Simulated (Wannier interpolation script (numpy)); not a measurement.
# The intrinsic anomalous Hall effect of Ni

Nickel (Ni) in the cubic space group Fm3̄m, a = 3.524 Å. The ferromagnetic state has a spin moment of 0.67 μB an atom. The sum runs over 154 × 154 × 154 k-points of a Wannier model, built from a PBE run with spin–orbit coupling in Quantum ESPRESSO on 7 × 7 × 7 points, with Fermi occupations at 300 K. Moments lie along a cube edge. Positive values count along the magnetisation (the majority spins point the other way).

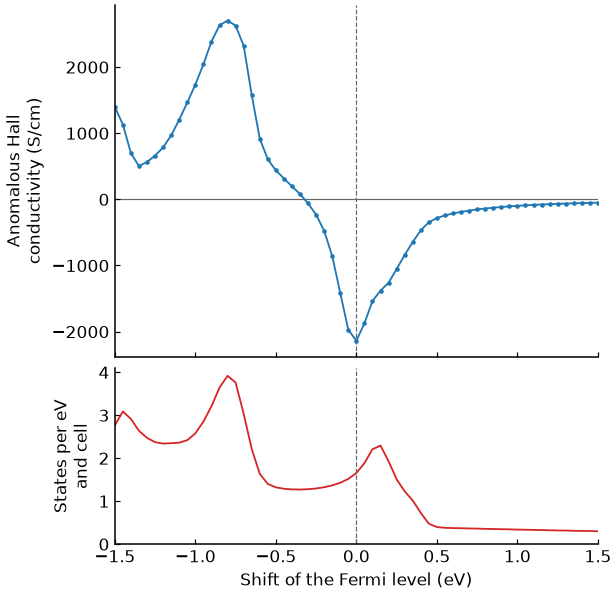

## Questions

1. What anomalous Hall conductivity does the plot give for the neutral crystal?
2. Does the sign change within the plot, and where?
3. Would a small change of filling matter?

## Answers

1. −2140 S/cm.
2. Yes, at about −0.30 eV.
3. Yes: within ±0.1 eV the value runs from −2140 to −1420 S/cm.

Other potentials or Wannier functions can move such values by a tenth or more. Small kinks in the curve can come from the finite mesh. About −650 S/cm is measured for bulk nickel, as quoted by X. Wang and co-workers, arXiv:0708.0858 (2007), who compute −2203 S/cm with moments along a body diagonal. The value here has the measured sign and is 3.3 times the measured size. Part of the excess is put down to the functional, which splits nickel's spin bands too far. The horizontal axis shifts the Fermi level through fixed bands, a rough stand-in for doping or alloying. Only the intrinsic part is computed, which comes from the bands of the perfect crystal; scattering at impurities adds to it in experiment.

Measured cost of this study's runs, whether or not they are used above (PBE, spin-orbit, Ni, 1 atom, cutoff 1129.3 eV), on shared hosts:

| program | run | k-mesh | hardware | wall time |
| --- | --- | --- | --- | --- |
| Quantum ESPRESSO's pw.x | SCF | 10×10×10 | 8 MPI ranks of Arm Neoverse V1 | 15 s |
| Quantum ESPRESSO's pw.x | states at fixed density | 7×7×7 | 8 MPI ranks of Arm Neoverse V1 | 47 s |
| Wannier interpolation script | sums over meshes up to 154×154×154 | 7×7×7 | 8 threads of Arm Neoverse V1 | 57 s |

Each time is that of one step. Some steps read the files of earlier runs, which need not all be listed here.
